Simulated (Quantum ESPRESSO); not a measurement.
**Workfunction calculation, with input and output: W$_{4}$C$_{3}$ (part 1 of 2)**

- system: W$_{4}$C$_{3}$ (slab, 7 atoms in the cell)
- method: Kohn-Sham DFT of a periodic cell, PBE, PseudoDojo 0.4.1 SR PBE standard, no spin polarisation (Quantum ESPRESSO 7.5)

The structure derives from an entry of the Crystallography Open Database.

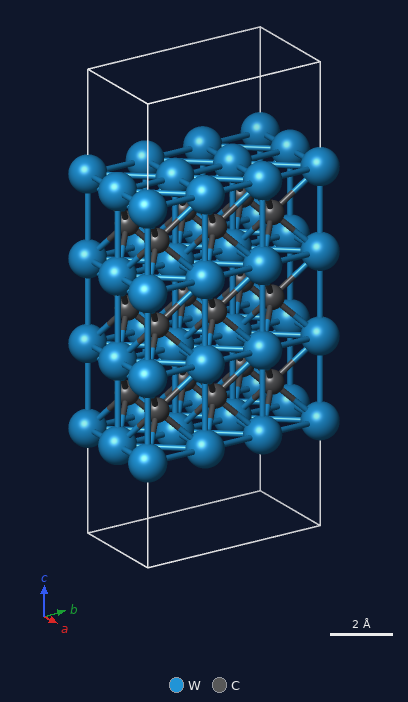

Figure 1. The structure as given in the input (ball-and-stick view of the 2 × 3 repeat of the cell, with the vacuum cut short, seen slightly off an axis). An atom can appear more than once, as a periodic image. Near neighbours in the periodic cell (some may lie outside the picture): W has 3 C at 2.19 Å and 7 W at 2.83 to 2.90 Å; C has 6 W at 2.19 Å; W has 6 C at 2.19 Å and 8 W at 2.83 to 2.90 Å.

**Key numbers**

| quantity | value |
| --- | --- |
| outcome | converged |
| electrons treated | 68 |
| free energy | −8745.8161 eV |
| work function, top face | 4.79 eV |
| work function, bottom face | 4.79 eV |
| Fermi energy | 7.215 eV |
| gap on the k-point mesh | none (metallic) |
| work function (upper face) | 4.79 eV |
| largest force (length of the vector) | 0.794 eV/Å |
| hardware | 1 thread of Intel Xeon (Granite Rapids), 16 GiB of memory available, shared host |
| wall time | 7.2 min |
| peak memory | 0.35 GiB |

**Remarks**

Notes on the run: negative rho. Spin–orbit coupling is left out, which matters for W.

**Input file**
```
&CONTROL
  calculation = 'scf'
  prefix = 'pwscf'
  outdir = './tmp'
  pseudo_dir = './pseudo'
  tprnfor = .true.
  disk_io = 'low'
/
&SYSTEM
  ibrav = 0
  celldm(1) = 8
  nat = 7
  ntyp = 2
  ecutwfc = 82
  nbnd = 45
  occupations = 'smearing'
  smearing = 'fd'
  degauss = 0.00367493
/
&ELECTRONS
  conv_thr = 7d-09
  electron_maxstep = 150
  mixing_beta = 0.3
  mixing_mode = 'local-TF'
/
ATOMIC_SPECIES
W    183.8400 W.upf
C     12.0110 C.upf
CELL_PARAMETERS alat
  0.6851441672677   0.0000000000000   0.0000000000000
 -0.3425720836316   0.5933522541073   0.0000000000000
  0.0000000000000   0.0000000000000   5.5479996861357
ATOMIC_POSITIONS crystal
W      0.0000000000    0.0000000000    0.3193255844
C      0.6666666667    0.3333333334    0.3795503896
W      0.0000000000    0.0000000000    0.4397751948
C      0.6666666667    0.3333333334    0.5000000000
W      0.0000000000    0.0000000000    0.5602248052
C      0.6666666667    0.3333333334    0.6204496104
W      0.0000000000    0.0000000000    0.6806744156
K_POINTS automatic
11 11 1 0 0 0
```

**File pp_density.in**
```
&INPUTPP
  prefix = 'pwscf'
  outdir = './tmp'
  filplot = 'density.dat'
  plot_num = 0
/
&PLOT
  nfile = 1
  filepp(1) = 'density.dat'
  iflag = 3
  output_format = 6
  fileout = 'density.cube'
/
```

**File pp_potential.in**
```
&INPUTPP
  prefix = 'pwscf'
  outdir = './tmp'
  filplot = 'potential.dat'
  plot_num = 11
/
&PLOT
  nfile = 1
  filepp(1) = 'potential.dat'
  iflag = 3
  output_format = 6
  fileout = 'potential.cube'
/
```

**File pp_elf.in**
```
&INPUTPP
  prefix = 'pwscf'
  outdir = './tmp'
  filplot = 'elf.dat'
  plot_num = 8
/
&PLOT
  nfile = 1
  filepp(1) = 'elf.dat'
  iflag = 3
  output_format = 6
  fileout = 'elf.cube'
/
```

Launched with:
```bash
OMP_NUM_THREADS=1 pw.x -in pw.in > pw.out
OMP_NUM_THREADS=1 pp.x -in pp_density.in > pp_density.out
OMP_NUM_THREADS=1 pp.x -in pp_potential.in > pp_potential.out
OMP_NUM_THREADS=1 pp.x -in pp_elf.in > pp_elf.out
```

**What the program printed**
```
This program is part of the open-source Quantum ESPRESSO suite
     for quantum simulation of materials; please cite
         "P. Giannozzi et al., J. Phys.:Condens. Matter 21 395502 (2009);
         "P. Giannozzi et al., J. Phys.:Condens. Matter 29 465901 (2017);
         "P. Giannozzi et al., J. Chem. Phys. 152 154105 (2020);
          URL
     in publications or presentations arising from this work. More details at

     Message from routine setup:
     using ibrav=0 with symmetry is DISCOURAGED, use correct ibrav instead

     G-vector sticks info
     --------------------
     sticks:   dense  smooth     PW     G-vecs:    dense   smooth      PW
     Sum         673     673    199               115779   115779   18433

     Using Slab Decomposition

     bravais-lattice index     =            0
     lattice parameter (alat)  =       8.0000  a.u.
     unit-cell volume          =    1154.7845 (a.u.)^3
     number of atoms/cell      =            7
     number of atomic types    =            2
     number of electrons       =        68.00
     number of Kohn-Sham states=           45
     kinetic-energy cutoff     =      82.0000  Ry
     charge density cutoff     =     328.0000  Ry
     scf convergence threshold =      7.0E-09
     mixing beta               =       0.3000
     number of iterations used =            8  local-TF  mixing
     Exchange-correlation= PBE
                           (   1   4   3   4   0   0   0)

     celldm(1)=   8.000000  celldm(2)=   0.000000  celldm(3)=   0.000000
     celldm(4)=   0.000000  celldm(5)=   0.000000  celldm(6)=   0.000000

     crystal axes: (cart. coord. in units of alat)
               a(1) = (   0.685144   0.000000   0.000000 )
               a(2) = (  -0.342572   0.593352   0.000000 )
               a(3) = (   0.000000   0.000000   5.548000 )

     reciprocal axes: (cart. coord. in units 2 pi/alat)
               b(1) = (  1.459547  0.842670 -0.000000 )
               b(2) = (  0.000000  1.685340  0.000000 )
               b(3) = (  0.000000 -0.000000  0.180245 )

     PseudoPot. # 1 for W  read from file:
     W.upf
     Pseudo is Norm-conserving + core correction, Zval = 14.0
     Generated using ONCVPSP code by D. R. Hamann
     Using radial grid of 1396 points,  8 beta functions with:
                l(1) =   0
                l(2) =   0
                l(3) =   1
                l(4) =   1
                l(5) =   2
                l(6) =   2
                l(7) =   3
                l(8) =   3

     PseudoPot. # 2 for C  read from file:
     C.upf
     Pseudo is Norm-conserving + core correction, Zval =  4.0
     Generated using ONCVPSP code by D. R. Hamann
     Using radial grid of 1248 points,  4 beta functions with:
                l(1) =   0
                l(2) =   0
                l(3) =   1
                l(4) =   1

     atomic species   valence    mass     pseudopotential
     W                14.00   183.84000     W ( 1.00)
     C                 4.00    12.01100     C ( 1.00)

     12 Sym. Ops. (no inversion) found

   Cartesian axes

     site n.     atom                  positions (alat units)
         1        W      tau(   1) = (   0.0000000   0.0000000   1.7716182  )
         2        C      tau(   2) = (   0.3425721   0.1977841   2.1057454  )
         3        W      tau(   3) = (   0.0000000   0.0000000   2.4398726  )
         4        C      tau(   4) = (   0.3425721   0.1977841   2.7739998  )
         5        W      tau(   5) = (   0.0000000   0.0000000   3.1081270  )
         6        C      tau(   6) = (   0.3425721   0.1977841   3.4422542  )
         7        W      tau(   7) = (   0.0000000   0.0000000   3.7763814  )

     number of k points=    16  Fermi-Dirac smearing, width (Ry)=  0.0037
                       cart. coord. in units 2pi/alat
        k(    1) = (   0.0000000   0.0000000   0.0000000), wk =   0.0165289
        k(    2) = (   0.0000000   0.1532127   0.0000000), wk =   0.0991736
        k(    3) = (   0.0000000   0.3064254   0.0000000), wk =   0.0991736
        k(    4) = (   0.0000000   0.4596380   0.0000000), wk =   0.0991736
        k(    5) = (   0.0000000   0.6128507   0.0000000), wk =   0.0991736
        k(    6) = (   0.0000000   0.7660634   0.0000000), wk =   0.0991736
        k(    7) = (   0.1326861   0.2298190   0.0000000), wk =   0.0991736
        k(    8) = (   0.1326861   0.3830317   0.0000000), wk =   0.1983471
        k(    9) = (   0.1326861   0.5362444   0.0000000), wk =   0.1983471
        k(   10) = (   0.1326861   0.6894571   0.0000000), wk =   0.1983471
        k(   11) = (   0.1326861   0.8426698   0.0000000), wk =   0.0991736
        k(   12) = (   0.2653722   0.4596380   0.0000000), wk =   0.0991736
        k(   13) = (   0.2653722   0.6128507   0.0000000), wk =   0.1983471
        k(   14) = (   0.2653722   0.7660634   0.0000000), wk =   0.1983471
        k(   15) = (   0.3980582   0.6894571   0.0000000), wk =   0.0991736
        k(   16) = (   0.3980582   0.8426698   0.0000000), wk =   0.0991736

     Dense  grid:   115779 G-vectors     FFT dimensions: (  32,  32, 256)

     Initial potential from superposition of free atoms

     starting charge      67.9978, renormalised to      68.0000

     negative rho (up, down):  3.098E-05 0.000E+00
     Starting wfcs are   52 randomized atomic wfcs

     Self-consistent Calculation

     iteration #  1     ecut=    82.00 Ry     beta= 0.30
     Davidson diagonalization with overlap
     ethr =  1.00E-02,  avg # of iterations =  2.2

     total energy              =    -642.89094025 Ry
     estimated scf accuracy    <       2.46219761 Ry

     iteration #  2     ecut=    82.00 Ry     beta= 0.30
     Davidson diagonalization with overlap
     ethr =  3.62E-03,  avg # of iterations =  1.1

     total energy              =    -642.55079637 Ry
     estimated scf accuracy    <       1.33477843 Ry

     iteration #  3     ecut=    82.00 Ry     beta= 0.30
     Davidson diagonalization with overlap
     ethr =  1.96E-03,  avg # of iterations =  3.8

     total energy              =    -642.77929419 Ry
     estimated scf accuracy    <       0.17401386 Ry

     iteration #  4     ecut=    82.00 Ry     beta= 0.30
     Davidson diagonalization with overlap
     ethr =  2.56E-04,  avg # of iterations =  3.4

     total energy              =    -642.80528654 Ry
     estimated scf accuracy    <       0.12033770 Ry

     iteration #  5     ecut=    82.00 Ry     beta= 0.30
     Davidson diagonalization with overlap
     ethr =  1.77E-04,  avg # of iterations =  2.5

     total energy              =    -642.80314000 Ry
     estimated scf accuracy    <       0.04200341 Ry

     iteration #  6     ecut=    82.00 Ry     beta= 0.30
     Davidson diagonalization with overlap
     ethr =  6.18E-05,  avg # of iterations =  5.2

     total energy              =    -642.80510236 Ry
     estimated scf accuracy    <       0.00934986 Ry

     iteration #  7     ecut=    82.00 Ry     beta= 0.30
     Davidson diagonalization with overlap
     c_bands:  1 eigenvalues not converged
     ethr =  1.37E-05,  avg # of iterations =  9.2

     total energy              =    -642.80527946 Ry
     estimated scf accuracy    <       0.03147702 Ry

     iteration #  8     ecut=    82.00 Ry     beta= 0.30
     Davidson diagonalization with overlap
     ethr =  1.37E-05,  avg # of iterations =  2.4

     total energy              =    -642.80469381 Ry
     estimated scf accuracy    <       0.00760378 Ry

     iteration #  9     ecut=    82.00 Ry     beta= 0.30
     Davidson diagonalization with overlap
     ethr =  1.12E-05,  avg # of iterations =  3.2

     total energy              =    -642.80529370 Ry
     estimated scf accuracy    <       0.00196496 Ry

     iteration # 10     ecut=    82.00 Ry     beta= 0.30
     Davidson diagonalization with overlap
     ethr =  2.89E-06,  avg # of iterations =  6.1

     negative rho (up, down):  2.310E-03 0.000E+00

     total energy              =    -642.80522410 Ry
     estimated scf accuracy    <       0.00182872 Ry

     iteration # 11     ecut=    82.00 Ry     beta= 0.30
     Davidson diagonalization with overlap
     ethr =  2.69E-06,  avg # of iterations =  6.8

     negative rho (up, down):  3.552E-03 0.000E+00

     total energy              =    -642.80494029 Ry
     estimated scf accuracy    <       0.00899786 Ry

     iteration # 12     ecut=    82.00 Ry     beta= 0.30
     Davidson diagonalization with overlap
     ethr =  2.69E-06,  avg # of iterations =  5.4

     negative rho (up, down):  8.353E-04 0.000E+00

     total energy              =    -642.80527129 Ry
     estimated scf accuracy    <       0.00106816 Ry

     iteration # 13     ecut=    82.00 Ry     beta= 0.30
     Davidson diagonalization with overlap
     ethr =  1.57E-06,  avg # of iterations =  5.9

     negative rho (up, down):  7.853E-04 0.000E+00

     total energy              =    -642.80560488 Ry
     estimated scf accuracy    <       0.00007504 Ry

     iteration # 14     ecut=    82.00 Ry     beta= 0.30
     Davidson diagonalization with overlap
     ethr =  1.10E-07,  avg # of iterations =  2.7

     negative rho (up, down):  2.678E-05 0.000E+00

     total energy              =    -642.80561919 Ry
     estimated scf accuracy    <       0.00002526 Ry

     iteration # 15     ecut=    82.00 Ry     beta= 0.30
     Davidson diagonalization with overlap
     ethr =  3.71E-08,  avg # of iterations =  4.9

     negative rho (up, down):  1.869E-05 0.000E+00

     total energy              =    -642.80562425 Ry
     estimated scf accuracy    <       0.00000035 Ry

     iteration # 16     ecut=    82.00 Ry     beta= 0.30
     Davidson diagonalization with overlap
     ethr =  5.10E-10,  avg # of iterations =  5.1

     negative rho (up, down):  5.118E-06 0.000E+00

     total energy              =    -642.80562400 Ry
     estimated scf accuracy    <       0.00000010 Ry

     iteration # 17     ecut=    82.00 Ry     beta= 0.30
     Davidson diagonalization with overlap
     ethr =  1.49E-10,  avg # of iterations =  2.9

     negative rho (up, down):  1.233E-05 0.000E+00

     total energy              =    -642.80562414 Ry
     estimated scf accuracy    <       0.00000004 Ry

     iteration # 18     ecut=    82.00 Ry     beta= 0.30
     Davidson diagonalization with overlap
     ethr =  6.37E-11,  avg # of iterations =  2.6

     negative rho (up, down):  3.444E-06 0.000E+00

     total energy              =    -642.80562407 Ry
     estimated scf accuracy    <       0.00000002 Ry

     iteration # 19     ecut=    82.00 Ry     beta= 0.30
     Davidson diagonalization with overlap
     ethr =  3.09E-11,  avg # of iterations =  2.5

     End of self-consistent calculation

          k = 0.0000 0.0000 0.0000 ( 14425 PWs)   bands (ev):

   -67.2484 -67.2273 -67.0929 -67.0928 -31.9326 -31.6952 -31.4439 -31.3006
   -31.1089 -31.1089 -31.0743 -31.0743 -30.7987 -30.7987 -30.7986 -30.7986
    -7.3972  -6.2884  -4.7115  -1.3968   0.3163   2.1224   2.6231   3.5570
     3.5570   4.0736   4.0736   4.5825   4.5825   6.0300   6.1330   6.4408
     6.4408   6.8153   6.8153   7.2799   7.5821   7.5821   8.3544   8.9513
     8.9513   9.7458   9.9623   9.9623  11.7662

          k = 0.0000 0.1532 0.0000 ( 14387 PWs)   bands (ev):
```
